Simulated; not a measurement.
**SiNH4 (doublet): SPW92, PBE, r2SCAN, PBE0, B3LYP, CAM-B3LYP over vertical spin and charge gaps and displaced geometries, cc-pVDZ**

How well do these functionals follow the top wave-function level for SiNH4 (doublet) over vertical spin and charge gaps and displaced geometries?

Program: an electronic-structure code, Gaussian basis. Level of theory: cc-pVDZ, all electrons in the functionals. These are calculated values, not measurements.

The runs, in order: SPW92, PBE, r2SCAN, PBE0, B3LYP, CAM-B3LYP, at charge 0, doublet; charge 0, quartet; charge 1, singlet; charge 1, triplet; displaced geometry v1; displaced geometry v2 (not every functional at every point).

21 further runs of the same task are left out: 1 for a known fault of the program, 11 that didn't finish, 9 set aside as unsound or not needed.

## (1) What is computed

The geometry is a PBE0/def2-TZVP stationary point (not a proven minimum).

6 atoms, charge 0, spin multiplicity 2.

Atoms are counted from 1 here; the program's logs count them from 0.

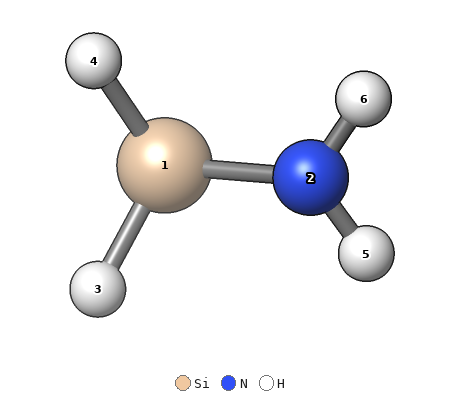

The geometry (silicon light orange, nitrogen blue, hydrogen white); atoms are numbered from 1 in the order of the file.

No dispersion term is added. B3LYP takes the VWN-RPA correlation.

The geometry shown and the zero of energy belong to the point charge 0, doublet. The yardstick, UCCSDT(Q), and other wave-function levels (R restricted, U unrestricted, valence and pair active spaces) come from earlier runs.

## (2) SPW92, charge 0, doublet

The input, in.yaml:

```yaml
crystal:
  periodic: [false, false, false]
  atoms:
    - {symbol: Si, position_ang: [-0.090650, 0.000000, 0.595316]}
    - {symbol: N, position_ang: [0.112778, 0.000000, -1.117785]}
    - {symbol: H, position_ang: [0.579153, -1.226824, 1.121000]}
    - {symbol: H, position_ang: [0.579153, 1.226824, 1.121000]}
    - {symbol: H, position_ang: [-0.099805, -0.830073, -1.648445]}
    - {symbol: H, position_ang: [-0.099805, 0.830073, -1.648445]}
basis:
  gaussian: {orbitals: cc-pVDZ}
magnetization: {spin_polarized: true, initial_magnetization: 1}
hamiltonian: {xc: {name: SPW92}}
```

Command:

```console
$ dft run in.yaml --threads 1 --pin off --events-out ev --progress --plain --max-ram 2393MiB
```

Output, shortened:

```text
Functional definition: SPW92
  name "SPW92"
  cite "Dirac, Proc. Camb. Phil. Soc. 26, 376 (1930) doi:10.1017/S0305004100016108"
  cite "Slater, Phys. Rev. 81, 385 (1951) doi:10.1103/PhysRev.81.385"
  cite "Perdew & Wang, Phys. Rev. B 45, 13244 (1992) doi:10.1103/PhysRevB.45.13244"
[...]
668 factors; their error is unknown
[...]
mean field -9386.74947790 eV, -344.9566807456 hartree, gradient 5.5e-5 eV, S^2 0.750935; 0 other end points of the search recorded, 0 dependent functions left out
reference -9386.74950716 eV, -344.9566818209 hartree; 13, 12 occupied and 39, 40 virtual orbitals, 668 factors
Total energy: -9386.74950716 eV, -344.9566818209 hartree
```

Run time: 0.75 s. Hardware: 1 thread of Arm Neoverse V1, shared host.

From the report: ⟨S²⟩ of the determinant 0.751 (pure doublet: 0.75).

## (3) SPW92, charge 1, singlet

in.yaml: that of step 2 with these lines changed.

```diff
@@ -11,3 +11,4 @@
   gaussian: {orbitals: cc-pVDZ}
-magnetization: {spin_polarized: true, initial_magnetization: 1}
+total_charge: 1
+magnetization: {spin_polarized: true, initial_magnetization: 0}
 hamiltonian: {xc: {name: SPW92}}
```

Launched as before.

Output, shortened:

```text
Functional definition: SPW92
  name "SPW92"
  cite "Dirac, Proc. Camb. Phil. Soc. 26, 376 (1930) doi:10.1017/S0305004100016108"
  cite "Slater, Phys. Rev. 81, 385 (1951) doi:10.1103/PhysRev.81.385"
  cite "Perdew & Wang, Phys. Rev. B 45, 13244 (1992) doi:10.1103/PhysRevB.45.13244"
[...]
668 factors; their error is unknown
[...]
mean field -9379.44673902 eV, -344.6883100417 hartree, gradient 1.2e-5 eV, S^2 0.000000; 0 other end points of the search recorded, 0 dependent functions left out
reference -9379.44676459 eV, -344.6883109813 hartree; 12, 12 occupied and 40, 40 virtual orbitals, 668 factors
Total energy: -9379.44676459 eV, -344.6883109813 hartree
```

It took 0.72 s on 1 thread of Arm Neoverse V1, shared host.

From the report: ⟨S²⟩ of the determinant 0.000 (pure singlet: 0.00).

From charge 0, doublet: +7.303 eV.

## (4) PBE, charge 0, doublet

in.yaml: that of step 3 with these lines changed.

```diff
@@ -11,4 +11,4 @@
   gaussian: {orbitals: cc-pVDZ}
-total_charge: 1
-magnetization: {spin_polarized: true, initial_magnetization: 0}
-hamiltonian: {xc: {name: SPW92}}
+magnetization: {spin_polarized: true, initial_magnetization: 1}
+hamiltonian: {xc: {name: PBE}}
+output: {orbitals: {seedname: orbitals}}
```

The command is unchanged.

Output, shortened:

```text
Functional definition: PBE
  name "PBE"
  cite "Perdew, Burke & Ernzerhof, Phys. Rev. Lett. 77, 3865 (1996) doi:10.1103/PhysRevLett.77.3865"
  parent pbe
[...]
668 factors; their error is unknown
[...]
mean field -9425.62381611 eV, -346.3852863249 hartree, gradient 7.0e-6 eV, S^2 0.751619; 0 other end points of the search recorded, 0 dependent functions left out
reference -9425.62384796 eV, -346.3852874953 hartree; 13, 12 occupied and 39, 40 virtual orbitals, 668 factors
Total energy: -9425.62384796 eV, -346.3852874953 hartree
```

It took 1.3 s on 1 thread of Arm Neoverse V1, shared host.

From the report: ⟨S²⟩ of the determinant 0.752 (pure doublet: 0.75).

## (5) PBE, charge 0, quartet

in.yaml: that of step 4 with these lines changed.

```diff
@@ -11,3 +11,3 @@
   gaussian: {orbitals: cc-pVDZ}
-magnetization: {spin_polarized: true, initial_magnetization: 1}
+magnetization: {spin_polarized: true, initial_magnetization: 3}
 hamiltonian: {xc: {name: PBE}}
```

Launched as before.

Output, shortened:

```text
Functional definition: PBE
  name "PBE"
  cite "Perdew, Burke & Ernzerhof, Phys. Rev. Lett. 77, 3865 (1996) doi:10.1103/PhysRevLett.77.3865"
  parent pbe
[...]
668 factors; their error is unknown
[...]
mean field -9418.98908866 eV, -346.1414645881 hartree, gradient 6.4e-6 eV, S^2 3.754170; 9 other end points of the search recorded, 0 dependent functions left out
reference -9418.98912487 eV, -346.1414659189 hartree; 14, 11 occupied and 38, 41 virtual orbitals, 668 factors
Total energy: -9418.98912487 eV, -346.1414659189 hartree
```

It took 8.5 s on 1 thread of Arm Neoverse V1, shared host.

From the report: ⟨S²⟩ of the determinant 3.754 (pure quartet: 3.75).

From charge 0, doublet: +6.635 eV.

## (6) PBE, charge 1, singlet

in.yaml: that of step 5 with these lines changed.

```diff
@@ -11,3 +11,4 @@
   gaussian: {orbitals: cc-pVDZ}
-magnetization: {spin_polarized: true, initial_magnetization: 3}
+total_charge: 1
+magnetization: {spin_polarized: true, initial_magnetization: 0}
 hamiltonian: {xc: {name: PBE}}
```

Launched as before.

Output, shortened:

```text
Functional definition: PBE
  name "PBE"
  cite "Perdew, Burke & Ernzerhof, Phys. Rev. Lett. 77, 3865 (1996) doi:10.1103/PhysRevLett.77.3865"
  parent pbe
[...]
668 factors; their error is unknown
[...]
mean field -9418.29750079 eV, -346.1160492027 hartree, gradient 8.1e-6 eV, S^2 0.000000; 0 other end points of the search recorded, 0 dependent functions left out
reference -9418.29752804 eV, -346.1160502041 hartree; 12, 12 occupied and 40, 40 virtual orbitals, 668 factors
Total energy: -9418.29752804 eV, -346.1160502041 hartree
```

Run time: 1.4 s. Hardware: 1 thread of Arm Neoverse V1, shared host.

From the report: ⟨S²⟩ of the determinant 0.000 (pure singlet: 0.00).

From charge 0, doublet: +7.326 eV.

## (7) PBE, charge 1, triplet

in.yaml: that of step 6 with these lines changed.

```diff
@@ -12,3 +12,3 @@
 total_charge: 1
-magnetization: {spin_polarized: true, initial_magnetization: 0}
+magnetization: {spin_polarized: true, initial_magnetization: 2}
 hamiltonian: {xc: {name: PBE}}
```

Same command.

Output, shortened:

```text
Functional definition: PBE
  name "PBE"
  cite "Perdew, Burke & Ernzerhof, Phys. Rev. Lett. 77, 3865 (1996) doi:10.1103/PhysRevLett.77.3865"
  parent pbe
[...]
668 factors; their error is unknown
[...]
mean field -9415.08573601 eV, -345.9980190241 hartree, gradient 1.9e-5 eV, S^2 2.003231; 9 other end points of the search recorded, 0 dependent functions left out
reference -9415.08576603 eV, -345.9980201274 hartree; 13, 11 occupied and 39, 41 virtual orbitals, 668 factors
Total energy: -9415.08576603 eV, -345.9980201274 hartree
```

It took 8.5 s on 1 thread of Arm Neoverse V1, shared host.

From the report: ⟨S²⟩ of the determinant 2.003 (pure triplet: 2.00).

From charge 0, doublet: +10.538 eV.

## (8) PBE, displaced geometry v1

The input, in.yaml:

```yaml
crystal:
  periodic: [false, false, false]
  atoms:
    - {symbol: Si, position_ang: [-0.087319, 0.004824, 0.602887]}
    - {symbol: N, position_ang: [0.115276, -0.011318, -1.121367]}
    - {symbol: H, position_ang: [0.629615, -1.178832, 1.074804]}
    - {symbol: H, position_ang: [0.526838, 1.212002, 1.104607]}
    - {symbol: H, position_ang: [-0.194504, -0.828716, -1.716328]}
    - {symbol: H, position_ang: [-0.130794, 0.818411, -1.679143]}
basis:
  gaussian: {orbitals: cc-pVDZ}
magnetization: {spin_polarized: true, initial_magnetization: 1}
hamiltonian: {xc: {name: PBE}}
output: {orbitals: {seedname: orbitals}}
```

The command is unchanged.

Output, shortened:

```text
Functional definition: PBE
  name "PBE"
  cite "Perdew, Burke & Ernzerhof, Phys. Rev. Lett. 77, 3865 (1996) doi:10.1103/PhysRevLett.77.3865"
  parent pbe
[...]
668 factors; their error is unknown
[...]
mean field -9425.54442142 eV, -346.3823686237 hartree, gradient 3.6e-5 eV, S^2 0.751659; 0 other end points of the search recorded, 0 dependent functions left out
reference -9425.54445371 eV, -346.3823698103 hartree; 13, 12 occupied and 39, 40 virtual orbitals, 668 factors
Total energy: -9425.54445371 eV, -346.3823698103 hartree
```

It took 1.3 s on 1 thread of Arm Neoverse V1, shared host.

From the report: ⟨S²⟩ of the determinant 0.752 (pure doublet: 0.75).

From charge 0, doublet: +0.079 eV.

## (9) PBE, displaced geometry v2

The input, in.yaml:

```yaml
crystal:
  periodic: [false, false, false]
  atoms:
    - {symbol: Si, position_ang: [-0.036730, 0.003576, 0.594385]}
    - {symbol: N, position_ang: [0.001824, 0.011950, -1.107122]}
    - {symbol: H, position_ang: [0.544819, -1.247298, 1.123482]}
    - {symbol: H, position_ang: [0.627928, 1.151082, 1.141696]}
    - {symbol: H, position_ang: [-0.154089, -0.924950, -1.730632]}
    - {symbol: H, position_ang: [-0.020559, 0.755460, -1.711666]}
basis:
  gaussian: {orbitals: cc-pVDZ}
magnetization: {spin_polarized: true, initial_magnetization: 1}
hamiltonian: {xc: {name: PBE}}
output: {orbitals: {seedname: orbitals}}
```

The command is unchanged.

Output, shortened:

```text
Functional definition: PBE
  name "PBE"
  cite "Perdew, Burke & Ernzerhof, Phys. Rev. Lett. 77, 3865 (1996) doi:10.1103/PhysRevLett.77.3865"
  parent pbe
[...]
668 factors; their error is unknown
[...]
mean field -9425.14556721 eV, -346.3677110019 hartree, gradient 3.0e-5 eV, S^2 0.751656; 0 other end points of the search recorded, 0 dependent functions left out
reference -9425.14559894 eV, -346.3677121678 hartree; 13, 12 occupied and 39, 40 virtual orbitals, 668 factors
Total energy: -9425.14559894 eV, -346.3677121678 hartree
```

Wall time 1.4 s (1 thread of Arm Neoverse V1, shared host).

From the report: ⟨S²⟩ of the determinant 0.752 (pure doublet: 0.75).

From charge 0, doublet: +0.478 eV.

## (10) r2SCAN, charge 0, doublet

The input, in.yaml:

```yaml
crystal:
  periodic: [false, false, false]
  atoms:
    - {symbol: Si, position_ang: [-0.090650, 0.000000, 0.595316]}
    - {symbol: N, position_ang: [0.112778, 0.000000, -1.117785]}
    - {symbol: H, position_ang: [0.579153, -1.226824, 1.121000]}
    - {symbol: H, position_ang: [0.579153, 1.226824, 1.121000]}
    - {symbol: H, position_ang: [-0.099805, -0.830073, -1.648445]}
    - {symbol: H, position_ang: [-0.099805, 0.830073, -1.648445]}
basis:
  gaussian: {orbitals: cc-pVDZ}
magnetization: {spin_polarized: true, initial_magnetization: 1}
hamiltonian: {xc: {name: r2SCAN}}
```

Launched as before.

Output, shortened:

```text
Functional definition: r2SCAN
  name "r2SCAN"
  cite "Furness, Kaplan, Ning, Perdew & Sun, J. Phys. Chem. Lett. 11, 8208 (2020) doi:10.1021/acs.jpclett.0c02405"
  cite "Furness, Kaplan, Ning, Perdew & Sun, J. Phys. Chem. Lett. 11, 9248 (2020) doi:10.1021/acs.jpclett.0c03077"
  parent r2scan
[...]
668 factors; their error is unknown
[...]
mean field -9430.16751462 eV, -346.5522641650 hartree, gradient 6.6e-5 eV, S^2 0.753288; 0 other end points of the search recorded, 0 dependent functions left out
reference -9430.16752435 eV, -346.5522645227 hartree; 13, 12 occupied and 39, 40 virtual orbitals, 668 factors
Total energy: -9430.16752435 eV, -346.5522645227 hartree
```

Run time: 3.3 s. Hardware: 1 thread of Arm Neoverse V1, shared host.

From the report: ⟨S²⟩ of the determinant 0.753 (pure doublet: 0.75).

## (11) r2SCAN, charge 0, quartet

in.yaml: that of step 10 with these lines changed.

```diff
@@ -11,3 +11,3 @@
   gaussian: {orbitals: cc-pVDZ}
-magnetization: {spin_polarized: true, initial_magnetization: 1}
+magnetization: {spin_polarized: true, initial_magnetization: 3}
 hamiltonian: {xc: {name: r2SCAN}}
```

Same command.

Output, shortened:

```text
Functional definition: r2SCAN
  name "r2SCAN"
  cite "Furness, Kaplan, Ning, Perdew & Sun, J. Phys. Chem. Lett. 11, 8208 (2020) doi:10.1021/acs.jpclett.0c02405"
  cite "Furness, Kaplan, Ning, Perdew & Sun, J. Phys. Chem. Lett. 11, 9248 (2020) doi:10.1021/acs.jpclett.0c03077"
  parent r2scan
[...]
668 factors; their error is unknown
[...]
mean field -9423.59153856 eV, -346.3106015024 hartree, gradient 7.5e-5 eV, S^2 3.758492; 3 other end points of the search recorded, 0 dependent functions left out
reference -9423.59154941 eV, -346.3106019012 hartree; 14, 11 occupied and 38, 41 virtual orbitals, 668 factors
Total energy: -9423.59154941 eV, -346.3106019012 hartree
```

Wall time 7.5 s (1 thread of Arm Neoverse V1, shared host).

From the report: ⟨S²⟩ of the determinant 3.758 (pure quartet: 3.75).

From charge 0, doublet: +6.576 eV.

## (12) r2SCAN, charge 1, singlet

in.yaml: that of step 11 with these lines changed.

```diff
@@ -11,3 +11,5 @@
   gaussian: {orbitals: cc-pVDZ}
-magnetization: {spin_polarized: true, initial_magnetization: 3}
+total_charge: 1
+magnetization: {spin_polarized: true, initial_magnetization: 0}
 hamiltonian: {xc: {name: r2SCAN}}
+output: {forces: true}
```

The command is unchanged.

Output, shortened:

```text
Functional definition: r2SCAN
  name "r2SCAN"
  cite "Furness, Kaplan, Ning, Perdew & Sun, J. Phys. Chem. Lett. 11, 8208 (2020) doi:10.1021/acs.jpclett.0c02405"
  cite "Furness, Kaplan, Ning, Perdew & Sun, J. Phys. Chem. Lett. 11, 9248 (2020) doi:10.1021/acs.jpclett.0c03077"
  parent r2scan
[...]
668 factors; their error is unknown
[...]
Atom 2 at     0.579153    -1.226824     1.121000 Å, force    -0.922717    -0.345648     0.192846 eV/Å
Atom 3 at     0.579153     1.226824     1.121000 Å, force    -0.922717     0.345648     0.192846 eV/Å
Atom 4 at    -0.099805    -0.830073    -1.648445 Å, force    -0.002815    -0.690821    -0.530026 eV/Å
Atom 5 at    -0.099805     0.830073    -1.648445 Å, force    -0.002815     0.690821    -0.530026 eV/Å
Dipole moment:    -0.286112     0.000000     0.003942 e Å
```

Run time: 3.7 s. Hardware: 1 thread of Arm Neoverse V1, shared host.

From the report: ⟨S²⟩ of the determinant 0.000 (pure singlet: 0.00).

From charge 0, doublet: +7.540 eV.

## (13) r2SCAN, charge 1, triplet

in.yaml: that of step 12 with these lines changed.

```diff
@@ -12,3 +12,3 @@
 total_charge: 1
-magnetization: {spin_polarized: true, initial_magnetization: 0}
+magnetization: {spin_polarized: true, initial_magnetization: 2}
 hamiltonian: {xc: {name: r2SCAN}}
```

Launched as before.

Output:

```text
Functional definition: r2SCAN
  name "r2SCAN"
  cite "Furness, Kaplan, Ning, Perdew & Sun, J. Phys. Chem. Lett. 11, 8208 (2020) doi:10.1021/acs.jpclett.0c02405"
  cite "Furness, Kaplan, Ning, Perdew & Sun, J. Phys. Chem. Lett. 11, 9248 (2020) doi:10.1021/acs.jpclett.0c03077"
  parent r2scan
  parameter k0 = 0.174
  parameter k1 = 0.065
  parameter a1 = 4.9479
  exchange = r2scan_x(k0 = k0, k1 = k1, a1 = a1)
  correlation = r2scan_c
668 factors; their error is unknown
mean field evaluation 1: about -9401.8032 eV, gradient 6.2e1 eV
mean field evaluation 2: about -9319.9697 eV, gradient 1.1e2 eV
mean field evaluation 4: about -9416.5096 eV, gradient 2.2e1 eV
mean field evaluation 8: about -9419.7397 eV, gradient 1.7e-1 eV
mean field evaluation 16: about -9419.7247 eV, gradient 5.5e-4 eV
mean field evaluation 32: about -9418.4492 eV, gradient 4.0e-4 eV
mean field -9419.72466949 eV, -346.1684966849 hartree, gradient 7.9e-6 eV, S^2 2.007246; 4 other end points of the search recorded, 0 dependent functions left out
the calculation of the forces begins
reference -9419.72467933 eV, -346.1684970468 hartree; 13, 11 occupied and 39, 41 virtual orbitals, 668 factors
Total energy: -9419.72467933 eV, -346.1684970468 hartree
Atom 0 at    -0.090650     0.000000     0.595316 Å, force    -0.221925     0.000000     5.843485 eV/Å
Atom 1 at     0.112778     0.000000    -1.117785 Å, force    -0.194056    -0.000000    -3.462955 eV/Å
Atom 2 at     0.579153    -1.226824     1.121000 Å, force    -0.087554    -0.059586    -0.296932 eV/Å
Atom 3 at     0.579153     1.226824     1.121000 Å, force    -0.087554     0.059586    -0.296932 eV/Å
Atom 4 at    -0.099805    -0.830073    -1.648445 Å, force     0.295544    -1.019149    -0.893334 eV/Å
Atom 5 at    -0.099805     0.830073    -1.648445 Å, force     0.295544     1.019149    -0.893334 eV/Å
Dipole moment:    -0.047807    -0.000000    -0.791991 e Å
```

Wall time 8.5 s (1 thread of Arm Neoverse V1, shared host).

From the report: ⟨S²⟩ of the determinant 2.007 (pure triplet: 2.00).

From charge 0, doublet: +10.443 eV.

## (14) r2SCAN, displaced geometry v1

The input, in.yaml:

```yaml
crystal:
  periodic: [false, false, false]
  atoms:
    - {symbol: Si, position_ang: [-0.087319, 0.004824, 0.602887]}
    - {symbol: N, position_ang: [0.115276, -0.011318, -1.121367]}
    - {symbol: H, position_ang: [0.629615, -1.178832, 1.074804]}
    - {symbol: H, position_ang: [0.526838, 1.212002, 1.104607]}
    - {symbol: H, position_ang: [-0.194504, -0.828716, -1.716328]}
    - {symbol: H, position_ang: [-0.130794, 0.818411, -1.679143]}
basis:
  gaussian: {orbitals: cc-pVDZ}
magnetization: {spin_polarized: true, initial_magnetization: 1}
hamiltonian: {xc: {name: r2SCAN}}
output: {forces: true}
```

The command is unchanged.

Output:

```text
Functional definition: r2SCAN
  name "r2SCAN"
  cite "Furness, Kaplan, Ning, Perdew & Sun, J. Phys. Chem. Lett. 11, 8208 (2020) doi:10.1021/acs.jpclett.0c02405"
  cite "Furness, Kaplan, Ning, Perdew & Sun, J. Phys. Chem. Lett. 11, 9248 (2020) doi:10.1021/acs.jpclett.0c03077"
  parent r2scan
  parameter k0 = 0.174
  parameter k1 = 0.065
  parameter a1 = 4.9479
  exchange = r2scan_x(k0 = k0, k1 = k1, a1 = a1)
  correlation = r2scan_c
668 factors; their error is unknown
mean field evaluation 1: about -9424.3236 eV, gradient 3.7e1 eV
mean field evaluation 2: about -9400.9309 eV, gradient 7.1e1 eV
mean field evaluation 4: about -9430.0564 eV, gradient 2.2e0 eV
mean field evaluation 8: about -9430.0941 eV, gradient 4.3e-2 eV
mean field evaluation 16: about -9430.0781 eV, gradient 4.1e-5 eV
mean field -9430.07806485 eV, -346.5489769468 hartree, gradient 4.2e-5 eV, S^2 0.753370; 0 other end points of the search recorded, 0 dependent functions left out
the calculation of the forces begins
reference -9430.07807468 eV, -346.5489773081 hartree; 13, 12 occupied and 39, 40 virtual orbitals, 668 factors
Total energy: -9430.07807468 eV, -346.5489773081 hartree
Atom 0 at    -0.087319     0.004824     0.602887 Å, force    -1.000733    -0.526321    -0.233746 eV/Å
Atom 1 at     0.115276    -0.011318    -1.121367 Å, force    -0.466454    -0.585575    -2.103499 eV/Å
Atom 2 at     0.629615    -1.178832     1.074804 Å, force     0.361958    -0.631710     0.376750 eV/Å
Atom 3 at     0.526838     1.212002     1.104607 Å, force     0.530322     0.973272     0.345845 eV/Å
Atom 4 at    -0.194504    -0.828716    -1.716328 Å, force     0.458166     0.947345     1.161079 eV/Å
Atom 5 at    -0.130794     0.818411    -1.679143 Å, force     0.116739    -0.177010     0.453571 eV/Å
Dipole moment:    -0.137481     0.019745    -0.326209 e Å
```

It took 3.4 s on 1 thread of Arm Neoverse V1, shared host.

From the report: ⟨S²⟩ of the determinant 0.753 (pure doublet: 0.75).

From charge 0, doublet: +0.089 eV.

## (15) r2SCAN, displaced geometry v2

The input, in.yaml:

```yaml
crystal:
  periodic: [false, false, false]
  atoms:
    - {symbol: Si, position_ang: [-0.036730, 0.003576, 0.594385]}
    - {symbol: N, position_ang: [0.001824, 0.011950, -1.107122]}
    - {symbol: H, position_ang: [0.544819, -1.247298, 1.123482]}
    - {symbol: H, position_ang: [0.627928, 1.151082, 1.141696]}
    - {symbol: H, position_ang: [-0.154089, -0.924950, -1.730632]}
    - {symbol: H, position_ang: [-0.020559, 0.755460, -1.711666]}
basis:
  gaussian: {orbitals: cc-pVDZ}
magnetization: {spin_polarized: true, initial_magnetization: 1}
hamiltonian: {xc: {name: r2SCAN}}
```

The command is unchanged.

Output, shortened:

```text
Functional definition: r2SCAN
  name "r2SCAN"
  cite "Furness, Kaplan, Ning, Perdew & Sun, J. Phys. Chem. Lett. 11, 8208 (2020) doi:10.1021/acs.jpclett.0c02405"
  cite "Furness, Kaplan, Ning, Perdew & Sun, J. Phys. Chem. Lett. 11, 9248 (2020) doi:10.1021/acs.jpclett.0c03077"
  parent r2scan
[...]
668 factors; their error is unknown
[...]
mean field -9429.68855008 eV, -346.5346625429 hartree, gradient 2.4e-5 eV, S^2 0.753354; 0 other end points of the search recorded, 0 dependent functions left out
reference -9429.68855996 eV, -346.5346629060 hartree; 13, 12 occupied and 39, 40 virtual orbitals, 668 factors
Total energy: -9429.68855996 eV, -346.5346629060 hartree
```

Run time: 3.1 s. Hardware: 1 thread of Arm Neoverse V1, shared host.

From the report: ⟨S²⟩ of the determinant 0.753 (pure doublet: 0.75).

From charge 0, doublet: +0.479 eV.

(Continued in part 2 of 3.)
